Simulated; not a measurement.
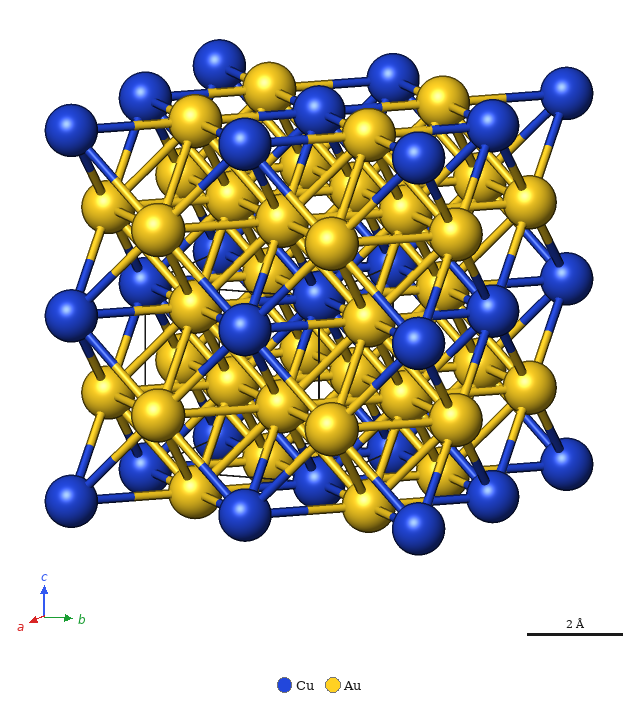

**Figure 1.** The starting structure (ball-and-stick view of the cell of the calculation, repeated 2 × 2 × 2, seen slightly off an axis).

**Run report: CuAu₃, geometry relaxation (part 1 of 2)**

The run: geometry relaxation of CuAu₃ (Pm-3m, 4 atoms in the cell). Method and program: DFT PBE, scalar-relativistic, plane waves, PAW, no spin polarisation.

The structure derives from an entry of the Crystallography Open Database.

The program's output
```
Engine: dft, aarch64-unknown-linux-gnu
Pseudopotentials: kind: paw
Pseudopotential: Cu, paw, valence charge 19, recommended cutoff 420 eV (normal), Cu.paw
Pseudopotential: Au, paw, valence charge 19, recommended cutoff 420 eV (normal), Au.paw
Functional definition: PBE
  parameter kappa = 0.804
  parameter beta = 0.06672455060314922
  exchange = pbe_x(kappa = kappa, mu = beta*pi^2/3)
  correlation = pbe_c(beta = beta)
Crystal: 4 atoms, lattice volume = 63.045 Å³
Basis set: ecut = 420 eV, 1237 PW (Γ), exchange–correlation on 54×54×54 points (8 copies of the dense FFT grid, shifted against one another)
Bands: 46, of which v1, the nominal top of the filled ones, is band 38 counted from 1 (37 counted from 0)
Symmetry: 48 space group operations
Space group: Pm-3m (ITA 221), of the structure as read, at distance tolerance 4.0e-5 Å
k-points: 56 of 1000
Non-local potential: Cu, projectors of the file, l = 0: 3, l = 1: 2, l = 2: 3, l = 3: 1
Non-local potential: Au, projectors of the file, l = 0: 3, l = 1: 2, l = 2: 2, l = 3: 1
PAW form: soft (Blöchl's): semilocal exchange-correlation on the pseudo side does not see the compensation charge
PAW one-centre angular grid: Cu, 590 points (default); XC on 64 Gauss nodes
PAW one-centre angular grid: Au, 590 points (default); XC on 64 Gauss nodes
Initial density: superposition of atomic densities (neutral atoms: chi_scale 0, normalization atom), corrected by the library's trained network
Initial wavefunctions: pseudopotential atomic-orbital guess
Functional: x = pbe(κ = 0.804, μ = 0.2195149727645171), c = pbe(β = 0.06672455060314922)
SCF iter   1: F=—  HF=-46073.164592 eV  |F-HF|=—  |Δ(HF+E_count)|=         —  Δρ=2.51e-3  dr2=2.30e-3  ethr=1.77e-3  ⟨swp⟩=5.9  Hψ=8537  notcnv=0  defer=47
preconditioner: auto → Kerker (q_TF=auto, 2.815 Å⁻¹)  [metal: Δε(μ)=0.058 eV  Ē_g=10.675 eV  σ=0.100 eV  W_gap=0.30  n_scr=26 (ndim 8)  ℏωp=31.0 eV  f_vac=0.000  D(μ)=1.61/eV (n_scr^D=6)]
SCF iter   2: F=—  HF=-46073.166429 eV  |F-HF|=—  |Δ(HF+E_count)|=   1.84e-3  Δρ=1.02e-3  dr2=3.02e-4  ethr=3.03e-6  ⟨swp⟩=2.0  Hψ=4747  notcnv=0  defer=58
SCF iter   3: F=—  HF=-46073.166647 eV  |F-HF|=—  |Δ(HF+E_count)|=   2.18e-4  Δρ=5.31e-4  dr2=1.43e-4  ethr=3.97e-7  ⟨swp⟩=2.0  Hψ=4309  notcnv=0  defer=58
SCF iter   4: F=—  HF=-46073.166667 eV  |F-HF|=—  |Δ(HF+E_count)|=   1.97e-5  Δρ=8.82e-5  dr2=5.49e-6  ethr=1.88e-7  ⟨swp⟩=2.0  Hψ=2720  notcnv=0  defer=58
SCF iter   5: F=—  HF=-46073.166680 eV  |F-HF|=—  |Δ(HF+E_count)|=   1.34e-5  Δρ=3.79e-5  dr2=5.02e-7  ethr=7.22e-9  ⟨swp⟩=2.2  Hψ=3726  notcnv=0  defer=58
SCF iter   6: F=-46073.166680 eV  HF=-46073.166680 eV  |F-HF|=6.45e-9  |Δ(HF+E_count)|=   6.54e-8  Δρ=6.23e-6  dr2=2.28e-8  ethr=1.32e-10  ⟨swp⟩=8.4  Hψ=10279  notcnv=0
SCF 1 converged in 6 iterations: F = -46073.166680 eV  dr2 = 2.28e-8
  greatest PAW one-centre occupation: 1.000 electrons in one spin orbital (limit 2), on the Au atom at site 3 (counted from 0), in its partial waves of l = 0
relax step   1: F+E_penalty+E_count = -46073.16667983 eV  Δ(F+E_penalty+E_count) = +0.000e0 eV  max|allowed force component| = 2.062e-28 eV/Å  Δτ_max = 0.0000 Å  P = +8.078 GPa  Ω = 63.045 Å³  (6 SCF iters, dr2 threshold 1.00e-7 eV, accepted)
Crystal: 4 atoms, lattice volume = 69.966 Å³
Basis set: ecut = 420 eV, 1357 PW (Γ), exchange–correlation on 54×54×54 points (8 copies of the dense FFT grid, shifted against one another)
Initial density: handed on by an earlier stage of this run
Initial wavefunctions: those handed on with the density
iter 1 solved again at ethr=3.84e-4 eV; its pass at ethr=3.10e-3 eV (dr2=2.92e-1 eV) is discarded
SCF iter   1: F=—  HF=-46073.224167 eV  |F-HF|=—  |Δ(HF+E_count)|=         —  Δρ=1.58e-2  dr2=2.98e-1  ethr=3.84e-4  ⟨swp⟩=1.7  Hψ=12000  notcnv=0
preconditioner: auto → Kerker (q_TF=auto, 2.766 Å⁻¹)  [metal: Δε(μ)=0.071 eV  Ē_g=9.863 eV  σ=0.100 eV  W_gap=0.35  n_scr=26 (ndim 8)  ℏωp=29.4 eV  f_vac=0.000  D(μ)=1.33/eV (n_scr^D=6)]
SCF iter   2: F=—  HF=-46073.186848 eV  |F-HF|=—  |Δ(HF+E_count)|=   3.73e-2  Δρ=7.95e-3  dr2=9.55e-2  ethr=3.84e-4  ⟨swp⟩=1.1  Hψ=2581  notcnv=0
SCF iter   3: F=—  HF=-46073.167881 eV  |F-HF|=—  |Δ(HF+E_count)|=   1.90e-2  Δρ=3.73e-3  dr2=1.41e-2  ethr=1.26e-4  ⟨swp⟩=1.8  Hψ=3570  notcnv=0  defer=6
SCF iter   4: F=—  HF=-46073.165964 eV  |F-HF|=—  |Δ(HF+E_count)|=   1.92e-3  Δρ=1.24e-3  dr2=1.26e-3  ethr=1.86e-5  ⟨swp⟩=2.0  Hψ=2929  notcnv=0  defer=6
SCF iter   5: F=—  HF=-46073.165617 eV  |F-HF|=—  |Δ(HF+E_count)|=   3.47e-4  Δρ=2.85e-4  dr2=1.08e-4  ethr=1.66e-6  ⟨swp⟩=2.0  Hψ=3694  notcnv=0  defer=6
SCF iter   6: F=—  HF=-46073.165611 eV  |F-HF|=—  |Δ(HF+E_count)|=   5.94e-6  Δρ=7.78e-5  dr2=6.74e-6  ethr=1.42e-7  ⟨swp⟩=2.3  Hψ=3706  notcnv=0  defer=6
SCF iter   7: F=—  HF=-46073.165611 eV  |F-HF|=—  |Δ(HF+E_count)|=   3.73e-7  Δρ=2.90e-5  dr2=9.11e-7  ethr=8.87e-9  ⟨swp⟩=2.1  Hψ=3789  notcnv=0  defer=6
SCF iter   8: F=-46073.165611 eV  HF=-46073.165611 eV  |F-HF|=5.25e-8  |Δ(HF+E_count)|=   1.76e-7  Δρ=6.23e-6  dr2=2.75e-8  ethr=5.26e-10  ⟨swp⟩=8.7  Hψ=11214  notcnv=0
SCF 2 converged in 8 iterations: F = -46073.165611 eV  dr2 = 2.75e-8
relax step   2: F+E_penalty+E_count = -46073.16561062 eV  Δ(F+E_penalty+E_count) = +1.069e-3 eV  max|allowed force component| = 1.039e-29 eV/Å  Δτ_max = 0.0000 Å  P = -6.370 GPa  Ω = 69.966 Å³  energy of the carried Pulay correction = -3.150e-3 eV  (8 SCF iters, dr2 threshold 4.00e-7 eV, accepted)
Crystal: 4 atoms, lattice volume = 66.736 Å³
Basis set: ecut = 420 eV, 1309 PW (Γ), exchange–correlation on 54×54×54 points (8 copies of the dense FFT grid, shifted against one another)
iter 1 solved again at ethr=6.09e-5 eV; its pass at ethr=3.10e-3 eV (dr2=4.63e-2 eV) is discarded
SCF iter   1: F=—  HF=-46073.252887 eV  |F-HF|=—  |Δ(HF+E_count)|=         —  Δρ=6.42e-3  dr2=4.72e-2  ethr=6.09e-5  ⟨swp⟩=1.6  Hψ=10984  notcnv=0
preconditioner: auto → Kerker (q_TF=auto, 2.788 Å⁻¹)  [metal: Δε(μ)=0.037 eV  Ē_g=10.198 eV  σ=0.100 eV  W_gap=0.21  n_scr=26 (ndim 8)  ℏωp=30.2 eV  f_vac=0.000  D(μ)=1.29/eV (n_scr^D=6)]
SCF iter   2: F=—  HF=-46073.246131 eV  |F-HF|=—  |Δ(HF+E_count)|=   6.76e-3  Δρ=3.26e-3  dr2=1.47e-2  ethr=6.09e-5  ⟨swp⟩=1.0  Hψ=2576  notcnv=0
SCF iter   3: F=—  HF=-46073.242919 eV  |F-HF|=—  |Δ(HF+E_count)|=   3.21e-3  Δρ=1.68e-3  dr2=2.58e-3  ethr=1.93e-5  ⟨swp⟩=2.1  Hψ=3591  notcnv=0
SCF iter   4: F=—  HF=-46073.242528 eV  |F-HF|=—  |Δ(HF+E_count)|=   3.91e-4  Δρ=6.64e-4  dr2=2.54e-4  ethr=3.40e-6  ⟨swp⟩=2.0  Hψ=2926  notcnv=0
SCF iter   5: F=—  HF=-46073.242492 eV  |F-HF|=—  |Δ(HF+E_count)|=   3.55e-5  Δρ=1.27e-4  dr2=2.13e-5  ethr=3.34e-7  ⟨swp⟩=2.3  Hψ=3883  notcnv=0
SCF iter   6: F=—  HF=-46073.242488 eV  |F-HF|=—  |Δ(HF+E_count)|=   3.96e-6  Δρ=4.29e-5  dr2=2.42e-6  ethr=2.80e-8  ⟨swp⟩=2.0  Hψ=3542  notcnv=0
SCF iter   7: F=—  HF=-46073.242488 eV  |F-HF|=—  |Δ(HF+E_count)|=   5.92e-7  Δρ=2.14e-5  dr2=3.44e-7  ethr=5.26e-10  ⟨swp⟩=6.2  Hψ=11240  notcnv=0
SCF iter   8: F=-46073.242488 eV  HF=-46073.242488 eV  |F-HF|=7.85e-9  |Δ(HF+E_count)|=   1.42e-8  Δρ=4.79e-6  dr2=1.82e-8  ethr=4.52e-10  ⟨swp⟩=4.0  Hψ=7392  notcnv=0
SCF 3 converged in 8 iterations: F = -46073.242488 eV  dr2 = 1.82e-8
  greatest PAW one-centre occupation: 1.000 electrons in one spin orbital (limit 2), on the Au atom at site 2 (counted from 0), in its partial waves of l = 0
relax step   3: F+E_penalty+E_count = -46073.24248780 eV  Δ(F+E_penalty+E_count) = -7.688e-2 eV  max|allowed force component| = 5.719e-30 eV/Å  Δτ_max = 0.0000 Å  P = -0.821 GPa  Ω = 66.736 Å³  energy of the carried Pulay correction = -1.722e-3 eV  (8 SCF iters, dr2 threshold 4.00e-7 eV, accepted)
Crystal: 4 atoms, lattice volume = 66.283 Å³
iter 1 solved again at ethr=1.13e-6 eV; its pass at ethr=3.10e-3 eV (dr2=8.62e-4 eV) is discarded
SCF iter   1: F=—  HF=-46073.243920 eV  |F-HF|=—  |Δ(HF+E_count)|=         —  Δρ=9.58e-4  dr2=1.04e-3  ethr=1.13e-6  ⟨swp⟩=2.1  Hψ=10682  notcnv=0
preconditioner: auto → Kerker (q_TF=auto, 2.791 Å⁻¹)  [metal: Δε(μ)=0.047 eV  Ē_g=10.273 eV  σ=0.100 eV  W_gap=0.26  n_scr=26 (ndim 8)  ℏωp=30.3 eV  f_vac=0.000  D(μ)=1.27/eV (n_scr^D=6)]
SCF iter   2: F=—  HF=-46073.243779 eV  |F-HF|=—  |Δ(HF+E_count)|=   1.41e-4  Δρ=4.78e-4  dr2=3.18e-4  ethr=1.13e-6  ⟨swp⟩=1.0  Hψ=2576  notcnv=0
SCF iter   3: F=—  HF=-46073.243721 eV  |F-HF|=—  |Δ(HF+E_count)|=   5.83e-5  Δρ=2.73e-4  dr2=6.63e-5  ethr=4.18e-7  ⟨swp⟩=2.3  Hψ=3738  notcnv=0
SCF iter   4: F=—  HF=-46073.243711 eV  |F-HF|=—  |Δ(HF+E_count)|=   1.01e-5  Δρ=8.74e-5  dr2=5.33e-6  ethr=8.73e-8  ⟨swp⟩=2.0  Hψ=2912  notcnv=0
iter 5 did not close the SCF: its close was put off for the readings that it lacked (scf_convergence_deferred on its scf_iter line)
SCF iter   5: F=-46073.243710 eV  HF=-46073.243710 eV  |F-HF|=2.35e-7  |Δ(HF+E_count)|=   1.07e-6  Δρ=1.86e-5  dr2=3.93e-7  ethr=7.02e-9  ⟨swp⟩=2.1  Hψ=3627  notcnv=0
SCF iter   6: F=-46073.243710 eV  HF=-46073.243710 eV  |F-HF|=3.05e-8  |Δ(HF+E_count)|=   8.17e-8  Δρ=6.26e-6  dr2=4.72e-8  ethr=5.17e-10  ⟨swp⟩=3.0  Hψ=9178  notcnv=0
SCF 4 converged in 6 iterations: F = -46073.243710 eV  dr2 = 4.72e-8
relax step   4: F+E_penalty+E_count = -46073.24370976 eV  Δ(F+E_penalty+E_count) = -1.222e-3 eV  max|allowed force component| = 1.210e-29 eV/Å  Δτ_max = 0.0000 Å  P = +0.107 GPa  Ω = 66.283 Å³  energy of the carried Pulay correction = -1.516e-3 eV  (6 SCF iters, dr2 threshold 4.00e-7 eV, accepted)
Crystal: 4 atoms, lattice volume = 66.334 Å³
iter 1 solved again at ethr=1.32e-8 eV; its pass at ethr=3.10e-3 eV (dr2=1.00e-5 eV) is discarded
SCF iter   1: F=—  HF=-46073.243695 eV  |F-HF|=—  |Δ(HF+E_count)|=         —  Δρ=1.06e-4  dr2=1.24e-5  ethr=1.32e-8  ⟨swp⟩=2.1  Hψ=10344  notcnv=0
preconditioner: auto → Kerker (q_TF=auto, 2.791 Å⁻¹)  [metal: Δε(μ)=0.050 eV  Ē_g=10.270 eV  σ=0.100 eV  W_gap=0.28  n_scr=26 (ndim 8)  ℏωp=30.2 eV  f_vac=0.000  D(μ)=1.26/eV (n_scr^D=6)]
SCF iter   2: F=—  HF=-46073.243705 eV  |F-HF|=—  |Δ(HF+E_count)|=   1.01e-5  Δρ=5.31e-5  dr2=3.64e-6  ethr=1.32e-8  ⟨swp⟩=1.0  Hψ=2576  notcnv=0
SCF iter   3: F=—  HF=-46073.243704 eV  |F-HF|=—  |Δ(HF+E_count)|=   7.60e-7  Δρ=3.04e-5  dr2=7.88e-7  ethr=4.78e-9  ⟨swp⟩=2.1  Hψ=3530  notcnv=0
SCF iter   4: F=—  HF=-46073.243704 eV  |F-HF|=—  |Δ(HF+E_count)|=   1.20e-7  Δρ=8.68e-6  dr2=5.23e-8  ethr=1.04e-9  ⟨swp⟩=2.0  Hψ=2909  notcnv=0
iter 5 did not close the SCF: its close was put off for the readings that it lacked (scf_convergence_deferred on its scf_iter line)
SCF iter   5: F=-46073.243704 eV  HF=-46073.243704 eV  |F-HF|=2.04e-9  |Δ(HF+E_count)|=   9.66e-9  Δρ=1.90e-6  dr2=3.71e-9  ethr=6.89e-11  ⟨swp⟩=2.2  Hψ=3633  notcnv=0
SCF iter   6: F=-46073.243704 eV  HF=-46073.243704 eV  |F-HF|=3.27e-10  |Δ(HF+E_count)|=  5.82e-10  Δρ=6.22e-7  dr2=4.98e-10  ethr=4.88e-12  ⟨swp⟩=2.0  Hψ=7600  notcnv=0
SCF 5 converged in 6 iterations: F = -46073.243704 eV  dr2 = 4.98e-10
relax step   5: F+E_penalty+E_count = -46073.24370391 eV  Δ(F+E_penalty+E_count) = +5.858e-6 eV  max|allowed force component| = 4.733e-30 eV/Å  Δτ_max = 0.0000 Å  P = +0.002 GPa  Ω = 66.334 Å³  energy of the carried Pulay correction = -1.539e-3 eV  (6 SCF iters, dr2 threshold 2.89e-8 eV, accepted)
Basis set: ecut = 420 eV, 1309 PW (Γ), exchange–correlation on 60×60×60 points (8 copies of the dense FFT grid, shifted against one another)
Initial wavefunctions: pseudopotential atomic-orbital guess (no wavefunctions were taken with the density)
iter 1 solved again at ethr=1.47e-8 eV; its pass at ethr=3.10e-3 eV (dr2=1.12e-5 eV) is discarded
SCF iter   1: F=—  HF=-46073.244210 eV  |F-HF|=—  |Δ(HF+E_count)|=         —  Δρ=5.88e-4  dr2=6.11e-6  ethr=1.47e-8  ⟨swp⟩=3.0  Hψ=15746  notcnv=0
preconditioner: auto → Kerker (q_TF=auto, 2.791 Å⁻¹)  [metal: Δε(μ)=0.050 eV  Ē_g=10.269 eV  σ=0.100 eV  W_gap=0.28  n_scr=26 (ndim 8)  ℏωp=30.2 eV  f_vac=0.000  D(μ)=1.26/eV (n_scr^D=6)]
SCF iter   2: F=—  HF=-46073.244823 eV  |F-HF|=—  |Δ(HF+E_count)|=   6.14e-4  Δρ=3.01e-4  dr2=2.11e-6  ethr=8.04e-9  ⟨swp⟩=2.0  Hψ=2874  notcnv=0
SCF iter   3: F=—  HF=-46073.245035 eV  |F-HF|=—  |Δ(HF+E_count)|=   2.12e-4  Δρ=3.29e-5  dr2=1.23e-7  ethr=2.78e-9  ⟨swp⟩=2.1  Hψ=3769  notcnv=0
SCF iter   4: F=—  HF=-46073.245036 eV  |F-HF|=—  |Δ(HF+E_count)|=   1.48e-6  Δρ=4.85e-6  dr2=9.67e-9  ethr=1.62e-10  ⟨swp⟩=2.0  Hψ=4693  notcnv=0
SCF iter   5: F=—  HF=-46073.245036 eV  |F-HF|=—  |Δ(HF+E_count)|=   1.05e-8  Δρ=1.23e-6  dr2=2.13e-10  ethr=1.27e-11  ⟨swp⟩=2.0  Hψ=3385  notcnv=0
SCF iter   6: F=—  HF=-46073.245036 eV  |F-HF|=—  |Δ(HF+E_count)|=   1.06e-9  Δρ=3.16e-7  dr2=6.26e-11  ethr=1.00e-12  ⟨swp⟩=4.6  Hψ=9293  notcnv=0
SCF iter   7: F=-46073.245036 eV  HF=-46073.245036 eV  |F-HF|=1.46e-11  |Δ(HF+E_count)|=  5.82e-11  Δρ=1.27e-7  dr2=1.76e-11  ethr=1.00e-12  ⟨swp⟩=4.0  Hψ=7698  notcnv=0
SCF 6 converged in 7 iterations: F = -46073.245036 eV  dr2 = 1.76e-11
relax step   6: F+E_penalty+E_count = -46073.24503641 eV  Δ(F+E_penalty+E_count) = -1.333e-3 eV  max|allowed force component| = 9.203e-30 eV/Å  Δτ_max = 0.0000 Å  P = -0.018 GPa  Ω = 66.334 Å³  stress off target by 1.81e-2 GPa  SCF on the basis re-selected at this cell (its energy is not comparable with the rows above)  (7 SCF iters)
```

The PBE cell relaxation behind this (4 atoms in its input) took 67 s of wall time on one thread (processor not recorded). The command was `dft run input.yaml --threads 1 --pin off --max-ram 2560MiB --backend cpu --events-out ev --progress --plain --runs-dir out`. The program was a development build.
